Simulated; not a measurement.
# V3Sb2: bonding charge in real space, part 2 of 3

For V3Sb2 at its listed geometry, this session asks how the density differs from that of free atoms, which states sit where, how the functional moves the density and how the density follows a moved atom.

DFT PBEsol, scalar-relativistic, plane waves, PAW. Earlier steps stand in the parts before.

### 4 Energy-resolved densities and projections

The windows are set from the levels of the base run, in eV from its Fermi level.

File input.yaml:

```yaml
crystal:
  lattice:
    - [-2.7525426209, 4.7675436695, 0.0]
    - [-5.5050852418, 0.0, 0.0]
    - [-2.7525426209, 1.5891812232, 6.7757537157]
  atoms:
    - { symbol: V, position: [0.39716339, 0.39716339, 0.33315622] }
    - { symbol: V, position: [0.872517, 0.39716339, 0.33315622] }
    - { symbol: V, position: [0.39716339, 0.872517, 0.33315622] }
    - { symbol: V, position: [0.60283661, 0.127483, 0.66684378] }
    - { symbol: V, position: [0.60283661, 0.60283661, 0.66684378] }
    - { symbol: V, position: [0.127483, 0.60283661, 0.66684378] }
    - { symbol: Sb, position: [0.89025444, 0.89025444, 0.32923668] }
    - { symbol: Sb, position: [0.10974556, 0.10974556, 0.67076332] }
    - { symbol: Sb, position: [0.66888393, 0.66888393, 0.99334821] }
    - { symbol: Sb, position: [0.33111607, 0.33111607, 0.00665179] }
magnetization:
  spin_polarized: true
basis:
  ecutwfc: 500
  fft_grid_basis: typed
kpoints:
  mp_grid: { grid: [9, 9, 8] }
hamiltonian:
  xc: pbesol
  pseudopotentials: { kind: paw }
scf:
  occupations: { method: gaussian, width: 0.05 }
  n_extra_bands: 12
output:
  forces: true
  stress: false
  eigenvalues: true
  bader: false
  write_density: false
  volumetric_format: npy
  populations: true
  band_densities:
    - { e_range: [-0.25, 0.25] }
    - { e_range: [-1.2, 0.0] }
    - { e_range: [0.0, 1.2] }
    - { e_range: [-6.02, -4.0] }
    - { e_range: [-4.0, -2.0] }
    - { e_range: [-12.1, -8.03] }
  dos:
    e_range: [-30, 8]
    de: 0.02
    method: { smearing: { sigma: 0.03, scheme: gaussian } }
    projected: { site_lists: { Sb: [Sb], V: [V] } }
checkpoint:
  read: start.run
  write: ck
  compress: false
  write_wavefunctions: false
  write_every: 100000
```

Run with:

```bash
> dft run input.yaml --threads 2 --pin off --max-ram 4096MiB --backend cpu --events-out ev --progress --plain --runs-dir out
```

Output:

```text
Warning: crystal.symmetry: narrowed to the stabiliser of the k-point mesh — unitary ops 12 → 4; excluded 8 operations that carry a point of the 9×9×8 mesh (shift [0, 0, 0]) off the mesh (the run samples exactly the mesh kpoints.mp_grid names, as under crystal.symmetry.detect: false, and its converged state has the mesh's symmetry, not the crystal's; ε∞, the Born charges and the force constants of a linear response (`dielectric:` by the response, `phonons.method: dfpt`) are averaged over those of the crystal's operations that the state keeps within a tolerance, where `mesh_tensors`, `unaveraged_element` or `gamma_mean_max_change_ev_ang2` stands beside them; a row that `dielectric.field_direction` solves alone is averaged likewise, with nothing beside; a Γ-centred mesh of equal divisions is mapped onto itself by every operation and keeps the whole group, as does a half-shifted one under kpoints.further_shifts: images)
Warning: checkpoint.read: spin seed differs: saved 5e2404cdbfd1…, current e6613bafa9c7…; the loaded state replaces the seed-built initial guess (but the starting_ns of a DFT+U solve that opens without the state's occupation matrices), so the run may converge into the producing seed's basin, or, where the symmetry group that follows from this deck's starting moments and starting_ns does not hold the saved magnetisation, lose that magnetisation at its first build. Where atoms have moved since the state was saved, this difference can also decide whether moments are moved with them. A self-consistent run of this deck without the state starts from its starting moments and, under a DFT+U term, its starting_ns
Warning: RAYON_NUM_THREADS=2 ignored (pool sized by the plan → 2); use --threads N
scf.n_extra_bands = 12 over 69 filled bands (N_el = 138.0): the run solves 81 bands
Engine: dft, aarch64-unknown-linux-gnu
Pseudopotentials: kind: paw
Pseudopotential: V, paw, valence charge 13, recommended cutoff 420 eV (normal), V.paw
Pseudopotential: Sb, paw, valence charge 15, recommended cutoff 420 eV (normal), Sb.paw
Functional definition: PBEsol
  exchange = pbesol_x
  correlation = pbesol_c
Crystal: 10 atoms, lattice volume = 177.835 Å³
Basis set: ecut = 500 eV, 4507 PW (Γ), exchange–correlation on 90×90×120 points (8 copies of the dense FFT grid, shifted against one another)
Bands: 81, of which v1, the nominal top of the filled ones, is band 69 counted from 1 (68 counted from 0)
Symmetry: 4 space group operations
k-points: 185 of 648
Non-local potential: V, projectors of the file, l = 0: 3, l = 1: 2, l = 2: 3, l = 3: 1
Non-local potential: Sb, projectors of the file, l = 0: 2, l = 1: 2, l = 2: 2, l = 3: 2
PAW form: soft (Blöchl's): semilocal exchange-correlation on the pseudo side does not see the compensation charge
PAW frozen core: V, regenerated for the run's functional, and the local potential with it (the file was generated under x = pbe(κ = 0.804, μ = 0.2195149727645171), c = pbe(β = 0.06672455060314922))
PAW frozen core: Sb, regenerated for the run's functional, and the local potential with it (the file was generated under x = pbe(κ = 0.804, μ = 0.2195149727645171), c = pbe(β = 0.06672455060314922))
PAW one-centre angular grid: V, 590 points (default); XC on 64 Gauss nodes
PAW one-centre angular grid: Sb, 590 points (default); XC on 64 Gauss nodes
Initial density: read from a saved state, or passed on in memory by an earlier SCF of this step, an earlier step, the calling program or the single point that the run made first
Stability of the state it starts from, as read at its close in the collinear treatment: not read negative (Ritz values of 1 − χ₀K, real part plus size of imaginary part, from 0.28 to 0.29, by its mixing steps under the symmetry group of the SCF that read it); its run was given moments
Initial wavefunctions: pseudopotential atomic-orbital guess
Functional: x = pbesol(κ = 0.804, μ = 0.12345679012345678), c = pbesol(β = 0.046)
iter 1 solved again at ethr=2.88e-7 eV; its pass at ethr=3.10e-3 eV (dr2=3.98e-4 eV) is discarded
SCF iter   1: F=—  HF=-42945.846848 eV  |F-HF|=—  |Δ(HF+E_count)|=         —  Δρ=2.67e-6 (↑2.66e-6 ↓2.67e-6)  dr2=8.06e-8  dr2_m=1.96e-12  M=0.000 μB ∫|m|=0.000 μB  β_m=0.30  ethr=2.88e-7  ⟨swp⟩=3.9  Hψ=178922  notcnv=0
eigensolver tolerance schedule: the retry pair's looser diagonalisation over-reported the residual by 4934.97 of it (diagonalisation noise at 0.85 of the residual, at the tolerance the schedule requests for it); recorded, not acted on — ethr = c·dr2/N_el stays at c = 1.0e-1
preconditioner: auto → Kerker (q_TF=auto, 2.615 Å⁻¹)  [metal: Δε(μ)=0.002 eV  Ē_g=4.727 eV  σ=0.050 eV  W_gap=0.03  n_scr=52 (ndim 8)  ℏωp=19.7 eV  f_vac=0.017  D(μ)=11.97/eV (n_scr^D=108)]
spin=Collinear: Kerker preconditioning applied to the charge; magnetization (m = ρ↑ − ρ↓) channel mixes plain (no charge-response kernel on spin).
SCF iter   2: F=—  HF=-42945.846847 eV  |F-HF|=—  |Δ(HF+E_count)|=   4.63e-7  Δρ=2.91e-6 (↑2.91e-6 ↓2.89e-6)  dr2=9.36e-8  dr2_m=1.47e-12  M=0.000 μB ∫|m|=0.000 μB  β_m=0.30  ethr=5.84e-11  ⟨swp⟩=8.5  Hψ=122479  notcnv=0
SCF iter   3: F=-42945.846847 eV  HF=-42945.846847 eV  |F-HF|=4.66e-10  |Δ(HF+E_count)|=   4.77e-9  Δρ=2.51e-7 (↑2.51e-7 ↓2.46e-7)  dr2=6.77e-10  dr2_m=1.33e-12  M=0.000 μB ∫|m|=0.000 μB  ethr=5.84e-11  ⟨swp⟩=1.3  Hψ=64958  notcnv=0
SCF 1 converged in 3 iterations: F = -42945.846847 eV  dr2 = 6.77e-10
NSCF: frozen V_eff on 185 k-points
SCF converged after 3 iterations
Stability not checked: this state was not tested for a lower state beside it, because there was no room, in memory or for spilled blocks, for a stability probe of this state, or a device had already refused the run a call (no_room_for_a_probe; see scf.lower_state_search): a run with room, in which no call fails, makes that probe
Magnetization: 0.0000 μB (69.0000 up, 69.0000 down)
Absolute magnetization: 0.0000 μB (∫|ρ↑−ρ↓|, with the PAW one-centre terms)
Spin contamination: 0.0000 ħ² per cell (⟨S²⟩ above its minimum at these occupations)
Per-site moments (μB) at R_I (Å): [(3.105110761968381e-6, 1.0794556340186259), (2.0091675059111207e-6, 1.0794556340186257), (2.009167506025842e-6, 1.0794556340186257), (2.0091675059353128e-6, 1.0794556340186254), (3.1051107620777297e-6, 1.0794556340186259), (2.009167505972425e-6, 1.0794556340186254), (1.132639443292508e-8, 1.1359363701638798), (1.1326394435577293e-8, 1.13593637016388), (-1.3416587705693974e-7, 1.1359831075284996), (-1.3416587729413612e-7, 1.1359831075284996)]
Free energy (F): -42945.846847 eV
Harris-Foulkes:  -42945.846847 eV  (|F-HF|=4.66e-10)
Internal energy: -42945.831887 eV  (E = F + TS)
E sigma→0 (E₀):  -42945.839367 eV
Entropy (-TS):   -0.014960 eV (-1.496 meV/atom)
Fermi energy:    14.730500 eV
--- Per-component energies (eV) ---
  E_band       = -1421.754870
  E_kinetic    = 2858.454608
  E_local      = -12426.161013  (includes V_loc(G=0)·N_el)
  E_nonlocal   = 1207.596403
  E_hartree    = 5752.557849
  E_xc         = -1330.373208
  E_vxc        = -1380.789214  (∫ρ·V_xc dr)
  E_paw        = -24532.030039  (= ΣΔE_a)
  E_vpaw       = -3185.973162  (= ΣTr[D̂ρ^β])
  E_aug_tail   = 0.001051  (compensation charges beyond the density's cutoff)
  E_ewald      = -14478.103040
  E_core_change = 2.225503  (= ΣΔE_core)
  E_smearing   = -0.014960  (= −TS)
  E_closure    = 0.000000  (closes the sum)
  Σ components = -42945.846847   (vs F -42945.846847, Δ=0.00e0)
--- Forces (eV/Å), atoms counted from 1 ---
  atom   1  V     -0.09802485     0.05659468    -0.10574205
  atom   2  V     -0.00019928    -0.11283199    -0.10460407
  atom   3  V      0.09761573     0.05658857    -0.10460407
  atom   4  V     -0.09761573    -0.05658857     0.10460407
  atom   5  V      0.09802485    -0.05659468     0.10574205
  atom   6  V      0.00019928     0.11283199     0.10460407
  atom   7  Sb     0.00002640    -0.00001524     0.08492144
  atom   8  Sb    -0.00002640     0.00001524    -0.08492144
  atom   9  Sb     0.00005485    -0.00003167     0.05367981
  atom  10  Sb    -0.00005485     0.00003167    -0.05367981
  max |Σ_I F_I| component: 5.55e-17 eV/Å
--- Band table (eV; the first three rows and the last of 370) ---
  k-point 0 ↑: bands = ["-49.0625", "-49.0113", "-48.9717", "-48.9717", "-48.9469", "-48.9469", "-23.2430", "-23.1932", "-23.1925", "-23.1925", "-23.1783", "-23.1779", "-23.1779", "-23.0049", "-23.0049", "-22.9357", "-22.8952", "-22.8895", "-22.8895", "-22.8554", "-22.6815", "-22.6815", "-22.6736", "-22.6735", "-14.3155", "-14.3155", "-14.2697", "-14.2697", "-14.2469", "-14.2469", "-14.2264", "-14.2211", "-14.2211", "-14.1735", "-14.0272", "-14.0257", "-14.0129", "-14.0129", "-14.0123", "-14.0123", "-14.0053", "-14.0053", "-13.9957", "-13.9957", "2.6617", "4.6297", "4.9491", "6.6667", "9.3374", "10.5128", "10.5128", "10.8845", "11.0933", "11.5016", "11.5016", "11.5696", "11.5696", "12.5019", "12.5019", "13.0338", "13.0338", "13.0369", "13.2271", "13.5888", "13.5888", "13.6014", "14.0884", "14.0884", "14.1565", "15.1963", "15.7387", "15.7387", "15.8668", "15.8668", "16.0358", "16.0470", "16.0470", "16.4023", "16.4023", "16.4730", "16.4731"]
  k-point 1 ↑: bands = ["-49.0625", "-49.0113", "-48.9717", "-48.9717", "-48.9469", "-48.9469", "-23.2431", "-23.1929", "-23.1925", "-23.1925", "-23.1780", "-23.1779", "-23.1779", "-23.0048", "-23.0048", "-22.9357", "-22.8956", "-22.8896", "-22.8896", "-22.8555", "-22.6816", "-22.6815", "-22.6735", "-22.6735", "-14.3155", "-14.3155", "-14.2697", "-14.2697", "-14.2468", "-14.2468", "-14.2264", "-14.2211", "-14.2211", "-14.1735", "-14.0274", "-14.0254", "-14.0129", "-14.0129", "-14.0123", "-14.0123", "-14.0054", "-14.0054", "-13.9957", "-13.9957", "2.7025", "4.4598", "5.0454", "6.6623", "9.4180", "10.5048", "10.5048", "10.9584", "11.1499", "11.3982", "11.3982", "11.6383", "11.6383", "12.6321", "12.6321", "12.7835", "13.0320", "13.0320", "13.2881", "13.4895", "13.4895", "13.5410", "14.1175", "14.1175", "14.2000", "15.2010", "15.7412", "15.7412", "15.8269", "15.8269", "15.9810", "16.0727", "16.0728", "16.4080", "16.4080", "16.4381", "16.4381"]
  k-point 2 ↑: bands = ["-49.0625", "-49.0114", "-48.9717", "-48.9716", "-48.9469", "-48.9469", "-23.2435", "-23.1925", "-23.1925", "-23.1922", "-23.1779", "-23.1779", "-23.1773", "-23.0046", "-23.0046", "-22.9356", "-22.8967", "-22.8899", "-22.8899", "-22.8555", "-22.6817", "-22.6817", "-22.6734", "-22.6733", "-14.3155", "-14.3155", "-14.2697", "-14.2697", "-14.2467", "-14.2467", "-14.2264", "-14.2211", "-14.2211", "-14.1735", "-14.0278", "-14.0250", "-14.0128", "-14.0128", "-14.0124", "-14.0124", "-14.0055", "-14.0055", "-13.9956", "-13.9956", "2.8191", "4.1566", "5.1558", "6.6505", "9.6306", "10.4907", "10.4907", "11.1597", "11.2134", "11.2134", "11.2911", "11.8177", "11.8177", "12.3534", "12.8504", "12.8504", "13.0061", "13.0061", "13.2338", "13.3218", "13.3218", "13.4959", "14.1069", "14.1668", "14.1668", "15.2124", "15.7467", "15.7467", "15.7681", "15.7681", "15.9887", "16.1172", "16.1172", "16.2511", "16.2511", "16.4906", "16.4906"]
  k-point 184 ↓: bands = ["-49.0454", "-48.9972", "-48.9854", "-48.9750", "-48.9605", "-48.9476", "-23.1992", "-23.1828", "-23.1754", "-23.1330", "-23.1270", "-23.0854", "-23.0840", "-23.0046", "-22.9970", "-22.9821", "-22.9176", "-22.9046", "-22.8829", "-22.8658", "-22.8228", "-22.8106", "-22.7063", "-22.6917", "-14.3388", "-14.3199", "-14.2814", "-14.2503", "-14.2448", "-14.2395", "-14.2288", "-14.2187", "-14.1961", "-14.1856", "-14.0224", "-14.0223", "-14.0076", "-14.0066", "-14.0051", "-14.0039", "-14.0031", "-14.0013", "-13.9991", "-13.9941", "4.0714", "4.2480", "5.0003", "5.2878", "9.2301", "9.7301", "9.8599", "9.9739", "10.9178", "11.0156", "11.4096", "11.8068", "11.8135", "12.3153", "12.9434", "13.1019", "13.5819", "13.6702", "13.8858", "13.9021", "14.0369", "14.1382", "14.4339", "14.4792", "14.6778", "14.7242", "15.3541", "15.4002", "15.5028", "15.6928", "15.8930", "15.9072", "16.0761", "16.2719", "16.2736", "16.4044", "16.4051"]
--- Löwdin populations: 10 sites ---
  site symbol       q [e]    m [muB]
     0      V     12.7224     0.0000
     1      V     12.7224     0.0000
     2      V     12.7224     0.0000
     3      V     12.7224     0.0000
     4      V     12.7224     0.0000
     5      V     12.7224     0.0000
     6     Sb     15.2071    -0.0000
     7     Sb     15.2071    -0.0000
     8     Sb     15.1414    -0.0000
     9     Sb     15.1414    -0.0000
  spilling = 0.007019 (of n_electrons = 138.000000)
--- Band densities, each state counted as filled ---
  window                                       electrons  max residual (eV)  cut levels
  e_range: [-0.25, 0.25]             2.160494 + 2.160494             1.5e-4           0
  e_range: [-1.2, 0]                 7.060185 + 7.060185             5.7e-6           0
  e_range: [0, 1.2]                  5.496914 + 5.496914             2.6e-6           0
  e_range: [-6.02, -4]               3.885802 + 3.885802             3.2e-6           0
  e_range: [-4, -2]                  6.745370 + 6.745370             4.7e-6           0
  e_range: [-12.1, -8.03]            4.000000 + 4.000000             2.4e-6           0
```

Wall time 11 min (2 threads of Arm Neoverse N1, shared host); peak memory 3.5 GiB.

| window (eV from the Fermi level) | what it holds | states a cell (as electrons) | main Löwdin character |
| --- | --- | --- | --- |
| −12.1 to −8.0 eV | a separate group of bands | 8.00 | Sb 5s (70 %) and V 4s (15 %) |
| −6.0 to −4.0 eV | the lower third of the occupied valence band | 7.77 | Sb 5p (60 %), V 3d (20 %) and V 4s (15 %) |
| −4.0 to −2.0 eV | the middle third of the occupied valence band | 13.49 | Sb 5p (50 %) and V 3d (45 %) |
| −1.2 to 0.0 eV | the filled states just under the Fermi level | 14.12 | V 3d (90 %) and Sb 5p (10 %) |
| −0.25 to +0.25 eV | the states at the Fermi level | 4.32 | V 3d (90 %) |
| 0.0 to +1.2 eV | the empty states just over the Fermi level | 10.99 | V 3d (90 %) |

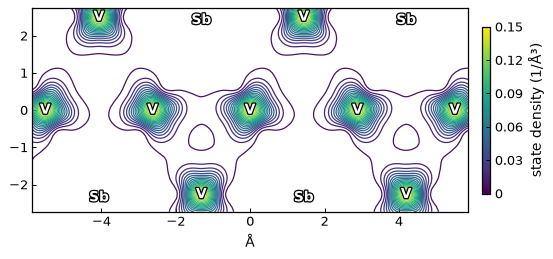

Density of the Kohn–Sham states from −1.2 to 0.0 eV about the Fermi level (the filled states just under the Fermi level), scaled to one electron a cell: a map on the (001) plane of the conventional cell.

What is the character of these states?

Löwdin projections on the PAW files' atomic orbitals give V 3d (90 %) and Sb 5p (10 %).
In space (atomic cells sized by Bader volumes) the density divides as V about 80 % and Sb about 20 %.
It nearly vanishes midway along Sb–V contacts.

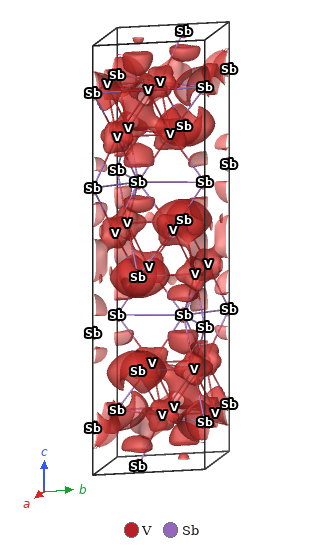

Density of the Kohn–Sham states from −4.0 to −2.0 eV about the Fermi level (the middle third of the occupied valence band), scaled to one electron a cell: red surface at 0.008 1/Å³, in the conventional cell seen slightly off an axis.

Which atoms and orbitals make up these states?

- Löwdin projections on the PAW files' atomic orbitals give Sb 5p (50 %) and V 3d (45 %).
- In space (atomic cells sized by Bader volumes) the density divides as Sb about 50 % and V about 50 %.

[end of part 2 of 3]
